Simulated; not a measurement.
**The energy per atom of KGe (P-43n)**

A reference phase for chemical potentials: KGe (P-43n).

Method: plane-wave PAW DFT, PBEsol; relaxation of a reference phase for chemical potentials; PAW set soft_1.

## 1. Starting point

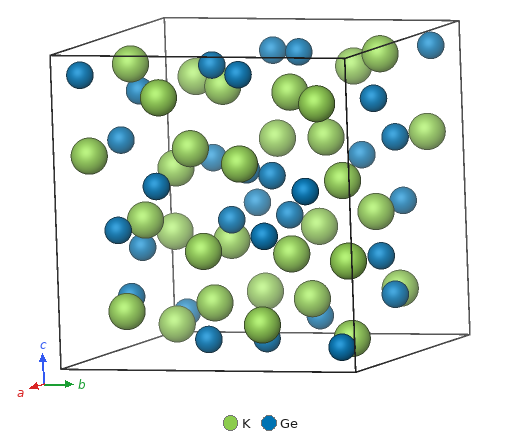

The starting structure, seen slightly off an axis (potassium green, germanium blue).

The cell holds 64 atoms: 32 K and 32 Ge. Its edges and angles: a = 12.724 Å, b = 12.724 Å, c = 12.724 Å, α = 90.0°, β = 90.0°, γ = 90.0°.

## 2. Reference phase

Lattice and positions are set free, within the symmetry that the program keeps.

pbesol/input.yaml reads:

```yaml
crystal:
  lattice:
    - [12.7243011, 0.0, 0.0]
    - [0.0, 12.7243011, 0.0]
    - [0.0, 0.0, 12.7243011]
  atoms:
    - { symbol: K, position: [0.83690113, 0.56619497, 0.63975426] }
    - { symbol: K, position: [0.83690113, 0.43380503, 0.36024574] }
    - { symbol: K, position: [0.56619497, 0.63975426, 0.83690113] }
    - { symbol: K, position: [0.43380503, 0.63975426, 0.16309887] }
    - { symbol: K, position: [0.63975426, 0.83690113, 0.56619497] }
    - { symbol: K, position: [0.36024574, 0.16309887, 0.56619497] }
    - { symbol: K, position: [0.66309887, 0.86024574, 0.06619497] }
    - { symbol: K, position: [0.66309887, 0.13975426, 0.93380503] }
    - { symbol: K, position: [0.33690113, 0.86024574, 0.93380503] }
    - { symbol: K, position: [0.13975426, 0.93380503, 0.66309887] }
    - { symbol: K, position: [0.93380503, 0.33690113, 0.86024574] }
    - { symbol: K, position: [0.93380503, 0.66309887, 0.13975426] }
    - { symbol: K, position: [0.86024574, 0.06619497, 0.66309887] }
    - { symbol: K, position: [0.06619497, 0.66309887, 0.86024574] }
    - { symbol: K, position: [0.86024574, 0.93380503, 0.33690113] }
    - { symbol: K, position: [0.3340649, 0.3340649, 0.3340649] }
    - { symbol: K, position: [0.06619497, 0.33690113, 0.13975426] }
    - { symbol: K, position: [0.36024574, 0.83690113, 0.43380503] }
    - { symbol: K, position: [0.63975426, 0.16309887, 0.43380503] }
    - { symbol: K, position: [0.56619497, 0.36024574, 0.16309887] }
    - { symbol: K, position: [0.43380503, 0.36024574, 0.83690113] }
    - { symbol: K, position: [0.16309887, 0.43380503, 0.63975426] }
    - { symbol: K, position: [0.16309887, 0.56619497, 0.36024574] }
    - { symbol: K, position: [0.33690113, 0.13975426, 0.06619497] }
    - { symbol: K, position: [0.8340649, 0.8340649, 0.8340649] }
    - { symbol: K, position: [0.6659351, 0.3340649, 0.6659351] }
    - { symbol: K, position: [0.3340649, 0.6659351, 0.6659351] }
    - { symbol: K, position: [0.6659351, 0.6659351, 0.3340649] }
    - { symbol: K, position: [0.8340649, 0.1659351, 0.1659351] }
    - { symbol: K, position: [0.1659351, 0.1659351, 0.8340649] }
    - { symbol: K, position: [0.1659351, 0.8340649, 0.1659351] }
    - { symbol: K, position: [0.13975426, 0.06619497, 0.33690113] }
    - { symbol: Ge, position: [0.42225964, 0.0650262, 0.31993584] }
    - { symbol: Ge, position: [0.5650262, 0.07774036, 0.18006416] }
    - { symbol: Ge, position: [0.92225964, 0.81993584, 0.5650262] }
    - { symbol: Ge, position: [0.07774036, 0.81993584, 0.4349738] }
    - { symbol: Ge, position: [0.81993584, 0.5650262, 0.92225964] }
    - { symbol: Ge, position: [0.18006416, 0.4349738, 0.92225964] }
    - { symbol: Ge, position: [0.9349738, 0.68006416, 0.42225964] }
    - { symbol: Ge, position: [0.9349738, 0.31993584, 0.57774036] }
    - { symbol: Ge, position: [0.0650262, 0.68006416, 0.57774036] }
    - { symbol: Ge, position: [0.31993584, 0.57774036, 0.9349738] }
    - { symbol: Ge, position: [0.57774036, 0.0650262, 0.68006416] }
    - { symbol: Ge, position: [0.57774036, 0.9349738, 0.31993584] }
    - { symbol: Ge, position: [0.68006416, 0.42225964, 0.9349738] }
    - { symbol: Ge, position: [0.42225964, 0.9349738, 0.68006416] }
    - { symbol: Ge, position: [0.68006416, 0.57774036, 0.0650262] }
    - { symbol: Ge, position: [0.31993584, 0.42225964, 0.0650262] }
    - { symbol: Ge, position: [0.5650262, 0.92225964, 0.81993584] }
    - { symbol: Ge, position: [0.18006416, 0.5650262, 0.07774036] }
    - { symbol: Ge, position: [0.81993584, 0.4349738, 0.07774036] }
    - { symbol: Ge, position: [0.92225964, 0.18006416, 0.4349738] }
    - { symbol: Ge, position: [0.07774036, 0.18006416, 0.5650262] }
    - { symbol: Ge, position: [0.4349738, 0.07774036, 0.81993584] }
    - { symbol: Ge, position: [0.4349738, 0.92225964, 0.18006416] }
    - { symbol: Ge, position: [0.0650262, 0.31993584, 0.42225964] }
    - { symbol: Ge, position: [0.57095351, 0.57095351, 0.57095351] }
    - { symbol: Ge, position: [0.92904649, 0.07095351, 0.92904649] }
    - { symbol: Ge, position: [0.07095351, 0.92904649, 0.92904649] }
    - { symbol: Ge, position: [0.92904649, 0.92904649, 0.07095351] }
    - { symbol: Ge, position: [0.57095351, 0.42904649, 0.42904649] }
    - { symbol: Ge, position: [0.42904649, 0.42904649, 0.57095351] }
    - { symbol: Ge, position: [0.42904649, 0.57095351, 0.42904649] }
    - { symbol: Ge, position: [0.07095351, 0.07095351, 0.07095351] }
basis:
  ecutwfc: 420
  xc_grid: 2
hamiltonian:
  xc: pbesol
  pseudopotentials: { kind: paw, paw: { folder: soft_1 }, xc_functional: pbe }
kpoints:
  mp_grid: { grid: [2, 2, 2] }
scf:
  occupations: { method: fermi_dirac, width: 0.01 }
  max_iter: 150
output:
  forces: true
  stress: true
relax:
  f_tol: 0.01
  max_steps: 60
  cell: {}
checkpoint:
  write: "../pbesol.run"
  compress: false
  write_wavefunctions: false
  write_every: 100000
```

Launch:

```
$ dft run input.yaml --threads 4 --pin off --max-ram 7536MiB --backend cpu --events-out ev --progress --plain --runs-dir out
```

Numbers of over 12 decimals in the logs are rounded to 6 here.

The program printed:

```text
[... repeated set-up lines and file paths are left out, and long positions are rounded to six places ...]
Engine: dft, aarch64-unknown-linux-gnu
Pseudopotentials: kind: paw
Pseudopotential: K, paw, valence charge 9, recommended cutoff 420 eV (normal), soft_1/K.paw
Pseudopotential: Ge, paw, valence charge 14, recommended cutoff 420 eV (normal), soft_1/Ge.paw
Functional definition: PBEsol
  exchange = pbesol_x
  correlation = pbesol_c
Crystal: 64 atoms, lattice volume = 2060.164 Å³
Basis set: ecut = 420 eV, 40339 PW (Γ), exchange–correlation on 180×180×180 points (8 copies of the dense FFT grid, shifted against one another)
Bands: 442, of which v1, the nominal top of the filled ones, is band 368 counted from 1 (367 counted from 0)
Symmetry: 24 space group operations
Space group: P-43n (ITA 218), of the structure as read, at distance tolerance 1.3e-4 Å
k-points: 4 of 8
Non-local potential: K, projectors of the file, l = 0: 3, l = 1: 2, l = 2: 2
Non-local potential: Ge, projectors of the file, l = 0: 2, l = 1: 2, l = 2: 3, l = 3: 1
PAW form: soft (Blöchl's): semilocal exchange-correlation on the pseudo side does not see the compensation charge
PAW frozen core: K, regenerated for the run's functional, and the local potential with it (the file was generated under x = pbe(κ = 0.804, μ = 0.219515), c = pbe(β = 0.066725))
PAW frozen core: Ge, regenerated for the run's functional, and the local potential with it (the file was generated under x = pbe(κ = 0.804, μ = 0.219515), c = pbe(β = 0.066725))
PAW one-centre angular grid: K, 110 points (default); XC on 64 Gauss nodes
PAW one-centre angular grid: Ge, 590 points (default); XC on 64 Gauss nodes
Initial density: superposition of atomic densities (chi_scale 0.1, normalization cell, long waves kept (reshape's long-wave potential 0.03 eV rms))
Initial wavefunctions: pseudopotential atomic-orbital guess
Functional: x = pbesol(κ = 0.804, μ = 0.123457), c = pbesol(β = 0.046)
SCF iter   1: F=—  HF=-184653.560537 eV  |F-HF|=—  |Δ(HF+E_count)|=         —  Δρ=3.47e-2  dr2=4.64e1  ethr=3.10e-3  ⟨swp⟩=6.0  Hψ=7500  notcnv=0  defer=112
preconditioner: auto → Resta (q_TF=auto, 2.298 Å⁻¹)  ε∞=2.4  [insulator: Δε(μ)=0.513 eV  Ē_g=17.680 eV  σ=0.010 eV  W_gap=1.00  n_scr=436 (ndim 8)  ℏωp=21.2 eV  f_vac=0.000  D(μ)=0.00/eV (n_scr^D=0)  ε∞_Penn≈2.4]
SCF iter   2: F=—  HF=-184639.614180 eV  |F-HF|=—  |Δ(HF+E_count)|=    1.39e1  Δρ=1.24e-2  dr2=3.30e0  ethr=3.10e-3  ⟨swp⟩=3.0  Hψ=3450  notcnv=0  defer=261
SCF iter   3: F=—  HF=-184638.748647 eV  |F-HF|=—  |Δ(HF+E_count)|=   8.66e-1  Δρ=6.92e-3  dr2=9.94e-1  ethr=4.48e-4  ⟨swp⟩=2.0  Hψ=2886  notcnv=0  defer=261
SCF iter   4: F=—  HF=-184638.825522 eV  |F-HF|=—  |Δ(HF+E_count)|=   7.69e-2  Δρ=2.04e-3  dr2=7.54e-2  ethr=1.35e-4  ⟨swp⟩=3.2  Hψ=2912  notcnv=0  defer=261
SCF iter   5: F=—  HF=-184638.852734 eV  |F-HF|=—  |Δ(HF+E_count)|=   2.72e-2  Δρ=4.73e-4  dr2=8.69e-3  ethr=1.02e-5  ⟨swp⟩=3.2  Hψ=2901  notcnv=0  defer=261
SCF iter   6: F=—  HF=-184638.857483 eV  |F-HF|=—  |Δ(HF+E_count)|=   4.75e-3  Δρ=1.35e-4  dr2=5.38e-4  ethr=1.18e-6  ⟨swp⟩=2.0  Hψ=2878  notcnv=0  defer=261
SCF iter   7: F=—  HF=-184638.858088 eV  |F-HF|=—  |Δ(HF+E_count)|=   6.05e-4  Δρ=4.93e-5  dr2=8.14e-5  ethr=7.30e-8  ⟨swp⟩=2.0  Hψ=2867  notcnv=0  defer=261
SCF iter   8: F=—  HF=-184638.857946 eV  |F-HF|=—  |Δ(HF+E_count)|=   1.42e-4  Δρ=2.77e-5  dr2=3.43e-5  ethr=1.11e-8  ⟨swp⟩=2.0  Hψ=3112  notcnv=0  defer=261
SCF iter   9: F=—  HF=-184638.857931 eV  |F-HF|=—  |Δ(HF+E_count)|=   1.58e-5  Δρ=6.06e-6  dr2=1.48e-6  ethr=4.66e-9  ⟨swp⟩=2.0  Hψ=2851  notcnv=0  defer=261
SCF iter  10: F=—  HF=-184638.857932 eV  |F-HF|=—  |Δ(HF+E_count)|=   1.35e-6  Δρ=2.37e-6  dr2=2.48e-7  ethr=2.01e-10  ⟨swp⟩=2.0  Hψ=2115  notcnv=0  defer=261
SCF iter  11: F=-184638.857932 eV  HF=-184638.857932 eV  |F-HF|=3.15e-8  |Δ(HF+E_count)|=   2.38e-7  Δρ=9.05e-7  dr2=4.37e-8  ethr=1.36e-11  ⟨swp⟩=4.0  Hψ=5006  notcnv=0
SCF 1 converged in 11 iterations: F = -184638.857932 eV  dr2 = 4.37e-8
  greatest PAW one-centre occupation: 0.998 electrons in one spin orbital (limit 2), on the Ge atom at site 39 (counted from 0), in its partial waves of l = 2
relax step   1: F+E_penalty+E_count = -184638.85793208 eV  Δ(F+E_penalty+E_count) = +0.000e0 eV  max|allowed force component| = 1.325e-1 eV/Å  Δτ_max = 0.0000 Å  P = -0.087 GPa  Ω = 2060.164 Å³  (11 SCF iters, dr2 threshold 1.00e-7 eV, accepted)
[...]
relax step   2: F+E_penalty+E_count = -184638.90860176 eV  Δ(F+E_penalty+E_count) = -5.067e-2 eV  max|allowed force component| = 8.947e-3 eV/Å  Δτ_max = 0.0142 Å  P = -0.122 GPa  Ω = 2043.936 Å³  energy of the carried Pulay correction = +8.554e-4 eV  (6 SCF iters, dr2 threshold 1.10e-6 eV, accepted)
relax step   3: F+E_penalty+E_count = -184638.91413600 eV  Δ(F+E_penalty+E_count) = -5.534e-3 eV  max|allowed force component| = 6.349e-3 eV/Å  Δτ_max = 0.0030 Å  P = -0.034 GPa  Ω = 2033.340 Å³  energy of the carried Pulay correction = +1.418e-3 eV  (6 SCF iters, dr2 threshold 3.71e-8 eV, accepted)
[...]
atom   4  K      0.00161105     0.00220195     0.00174022
  atom   5  K      0.00220195    -0.00174022    -0.00161105
  atom   6  K     -0.00220195     0.00174022    -0.00161105
  atom   7  K      0.00174022    -0.00220195    -0.00161105
  atom   8  K      0.00174022     0.00220195     0.00161105
  atom   9  K     -0.00174022    -0.00220195     0.00161105
  atom  10  K      0.00220195     0.00161105     0.00174022
  atom  11  K      0.00161105    -0.00174022    -0.00220195
  atom  12  K      0.00161105     0.00174022     0.00220195
  atom  13  K     -0.00220195    -0.00161105     0.00174022
  atom  14  K     -0.00161105     0.00174022    -0.00220195
  atom  15  K     -0.00220195     0.00161105    -0.00174022
  atom  16  K     -0.00215533    -0.00215533    -0.00215533
  atom  17  K     -0.00161105    -0.00174022     0.00220195
  atom  18  K     -0.00220195    -0.00174022     0.00161105
  atom  19  K      0.00220195     0.00174022     0.00161105
  atom  20  K     -0.00161105    -0.00220195     0.00174022
  atom  21  K      0.00161105    -0.00220195    -0.00174022
  atom  22  K      0.00174022     0.00161105     0.00220195
  atom  23  K      0.00174022    -0.00161105    -0.00220195
  atom  24  K     -0.00174022     0.00220195    -0.00161105
[...]
atom  57  Ge    -0.00560813    -0.00560813    -0.00560813
  atom  58  Ge     0.00560813    -0.00560813     0.00560813
  atom  59  Ge    -0.00560813     0.00560813     0.00560813
  atom  60  Ge     0.00560813     0.00560813    -0.00560813
  atom  61  Ge    -0.00560813     0.00560813     0.00560813
  atom  62  Ge     0.00560813     0.00560813    -0.00560813
  atom  63  Ge     0.00560813    -0.00560813     0.00560813
  atom  64  Ge    -0.00560813    -0.00560813    -0.00560813
  max |Σ_I F_I| component: 9.54e-18 eV/Å
--- Stress (GPa, compression-positive) ---
       -0.034656      -0.000000       0.000000
       -0.000000      -0.034656      -0.000000
        0.000000      -0.000000      -0.034656
  P = ⅓ Tr σ = -0.0347 GPa (-0.347 kbar)
--- Relaxed structure (3 steps of the walk, 3 accepted, 1 SCFs on fresh bases) ---
  F+E_penalty+E_count = -184638.91282862 eV   max|allowed force component| = 6.283e-3 eV/Å   (the final SCF, on the basis selected at the relaxed cell)
  cell:  # Å, volume = 2033.3402 Å³
    - [12.668835, 0, 0]
    - [0, 12.668835, 0]
    - [0, 0, 12.668835]
  atoms:
    - { symbol: K, position: [0.837022, 0.566875, 0.639946] }
    - { symbol: K, position: [0.837022, 0.433125, 0.360054] }
    - { symbol: K, position: [0.566875, 0.639946, 0.837022] }
    - { symbol: K, position: [0.433125, 0.639946, 0.162978] }
    - { symbol: K, position: [0.639946, 0.837022, 0.566875] }
    - { symbol: K, position: [0.360054, 0.162978, 0.566875] }
    - { symbol: K, position: [0.662978, 0.860054, 0.066875] }
    - { symbol: K, position: [0.662978, 0.139946, 0.933125] }
    - { symbol: K, position: [0.337022, 0.860054, 0.933125] }
    - { symbol: K, position: [0.139946, 0.933125, 0.662978] }
    - { symbol: K, position: [0.933125, 0.337022, 0.860054] }
    - { symbol: K, position: [0.933125, 0.662978, 0.139946] }
    - { symbol: K, position: [0.860054, 0.066875, 0.662978] }
    - { symbol: K, position: [0.066875, 0.662978, 0.860054] }
    - { symbol: K, position: [0.860054, 0.933125, 0.337022] }
    - { symbol: K, position: [0.334190, 0.334190, 0.334190] }
    - { symbol: K, position: [0.066875, 0.337022, 0.139946] }
    - { symbol: K, position: [0.360054, 0.837022, 0.433125] }
    - { symbol: K, position: [0.639946, 0.162978, 0.433125] }
    - { symbol: K, position: [0.566875, 0.360054, 0.162978] }
    - { symbol: K, position: [0.433125, 0.360054, 0.837022] }
    - { symbol: K, position: [0.162978, 0.433125, 0.639946] }
    - { symbol: K, position: [0.162978, 0.566875, 0.360054] }
    - { symbol: K, position: [0.337022, 0.139946, 0.066875] }
    - { symbol: K, position: [0.834190, 0.834190, 0.834190] }
    - { symbol: K, position: [0.665810, 0.334190, 0.665810] }
    - { symbol: K, position: [0.334190, 0.665810, 0.665810] }
    - { symbol: K, position: [0.665810, 0.665810, 0.334190] }
    - { symbol: K, position: [0.834190, 0.165810, 0.165810] }
    - { symbol: K, position: [0.165810, 0.165810, 0.834190] }
    - { symbol: K, position: [0.165810, 0.834190, 0.165810] }
    - { symbol: K, position: [0.139946, 0.066875, 0.337022] }
    - { symbol: Ge, position: [0.421986, 0.065706, 0.320900] }
    - { symbol: Ge, position: [0.565706, 0.078014, 0.179100] }
    - { symbol: Ge, position: [0.921986, 0.820900, 0.565706] }
    - { symbol: Ge, position: [0.078014, 0.820900, 0.434294] }
    - { symbol: Ge, position: [0.820900, 0.565706, 0.921986] }
    - { symbol: Ge, position: [0.179100, 0.434294, 0.921986] }
    - { symbol: Ge, position: [0.934294, 0.679100, 0.421986] }
    - { symbol: Ge, position: [0.934294, 0.320900, 0.578014] }
    - { symbol: Ge, position: [0.065706, 0.679100, 0.578014] }
    - { symbol: Ge, position: [0.320900, 0.578014, 0.934294] }
    - { symbol: Ge, position: [0.578014, 0.065706, 0.679100] }
    - { symbol: Ge, position: [0.578014, 0.934294, 0.320900] }
    - { symbol: Ge, position: [0.679100, 0.421986, 0.934294] }
    - { symbol: Ge, position: [0.421986, 0.934294, 0.679100] }
    - { symbol: Ge, position: [0.679100, 0.578014, 0.065706] }
    - { symbol: Ge, position: [0.320900, 0.421986, 0.065706] }
    - { symbol: Ge, position: [0.565706, 0.921986, 0.820900] }
    - { symbol: Ge, position: [0.179100, 0.565706, 0.078014] }
    - { symbol: Ge, position: [0.820900, 0.434294, 0.078014] }
    - { symbol: Ge, position: [0.921986, 0.179100, 0.434294] }
    - { symbol: Ge, position: [0.078014, 0.179100, 0.565706] }
    - { symbol: Ge, position: [0.434294, 0.078014, 0.820900] }
    - { symbol: Ge, position: [0.434294, 0.921986, 0.179100] }
    - { symbol: Ge, position: [0.065706, 0.320900, 0.421986] }
    - { symbol: Ge, position: [0.571691, 0.571691, 0.571691] }
    - { symbol: Ge, position: [0.928309, 0.071691, 0.928309] }
    - { symbol: Ge, position: [0.071691, 0.928309, 0.928309] }
    - { symbol: Ge, position: [0.928309, 0.928309, 0.071691] }
    - { symbol: Ge, position: [0.571691, 0.428309, 0.428309] }
    - { symbol: Ge, position: [0.428309, 0.428309, 0.571691] }
    - { symbol: Ge, position: [0.428309, 0.571691, 0.428309] }
    - { symbol: Ge, position: [0.071691, 0.071691, 0.071691] }
[key lines of the parts left out:]
SCF converged after 5 iterations
Free energy (F): -184638.912829 eV
Fermi energy:    5.592975 eV
```

Wall time 8.4 min (4 threads of Arm Neoverse V2, shared host); peak memory 5.4 GiB; 27 min of CPU time.

Step by step:

| step | energy less that of the first step (eV) | largest force component (eV/Å) | pressure (GPa) | volume (Å³) |
| --- | --- | --- | --- | --- |
| 1 | 0.0000 | 0.1325 | -0.09 | 2060.16 |
| 2 | -0.0507 | 0.0089 | -0.12 | 2043.94 |
| 3 | -0.0562 | 0.0063 | -0.03 | 2033.34 |
| 4* | -0.0549 | 0.0063 | -0.03 | 2033.34 |

Relaxation steps marked * repeat the geometry before them on a plane-wave basis chosen anew for their cell, so energy and pressure can jump there.

The run keeps the 24 symmetry operations that it works with, so distortions that break them were not tested.

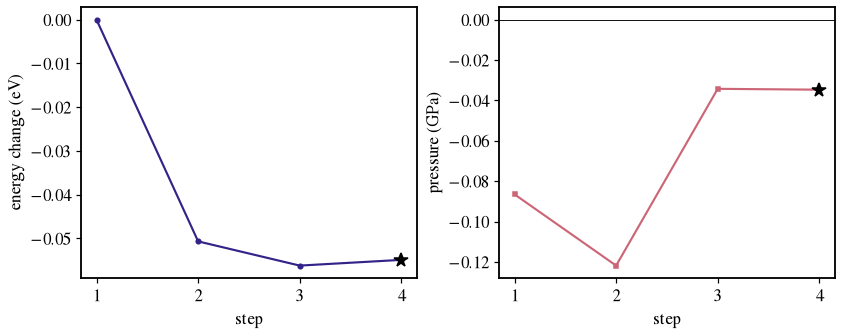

Energy and pressure along the relaxation. Stars mark steps on a basis chosen anew.

| conventional cell, symmetrised | before | after | change |
| --- | --- | --- | --- |
| a (Å) | 12.724 | 12.669 | -0.4 % |
| b (Å) | 12.724 | 12.669 | -0.4 % |
| c (Å) | 12.724 | 12.669 | -0.4 % |
| volume (Å³/atom) | 32.19 | 31.77 | -1.3 % |

The atoms that moved most (Å, as changes of fractional coordinates times the final cell):

| atom | dx | dy | dz | length |
| --- | --- | --- | --- | --- |
| Ge62 | -0.009 | -0.009 | 0.009 | 0.016 |
| Ge63 | -0.009 | 0.009 | -0.009 | 0.016 |
| Ge61 | 0.009 | -0.009 | -0.009 | 0.016 |
| Ge57 | 0.009 | 0.009 | 0.009 | 0.016 |
| Ge64 | 0.009 | 0.009 | 0.009 | 0.016 |
| Ge60 | -0.009 | -0.009 | 0.009 | 0.016 |
| Ge58 | -0.009 | 0.009 | -0.009 | 0.016 |
| Ge59 | 0.009 | -0.009 | -0.009 | 0.016 |

Numbers from this step:

```
energy per atom on the program's zero : -2884.9830 eV
```

The relaxation ends with a largest force component of 0.0063 eV/Å and a pressure of -0.03 GPa.

## 3. What came out

```json
{
 "formation energy from K (bcc) and Ge (diamond)": "-0.216 eV/atom",
 "volume per atom, start and end": "32.19 and 31.77 Å³",
 "cell vectors at the end, lengths": "12.669, 12.669, 12.669 Å"
}
```

**Reading.** The cell shrank by 1.3 % in volume. From the first step to the last the energy fell by 0.055 eV, across changes of basis, and the largest move was 0.016 Å (Ge61 and 7 other atoms alike). The energy per atom is on the program's own zero and has a meaning only in differences between runs alike.

[Logs are printed without paths, hosts, clocks, repeated set-up lines and the standing remarks that a program may print on its own settings, such as how far it seeks lower states.]

[Elemental Th, Pa, Ac and Ra were run at their measured lattice, without relaxation.]

[Hosts, paths, dates, database ids (printed as entryN), source tags and the programs' standing remarks are cut or masked in the printed files.]
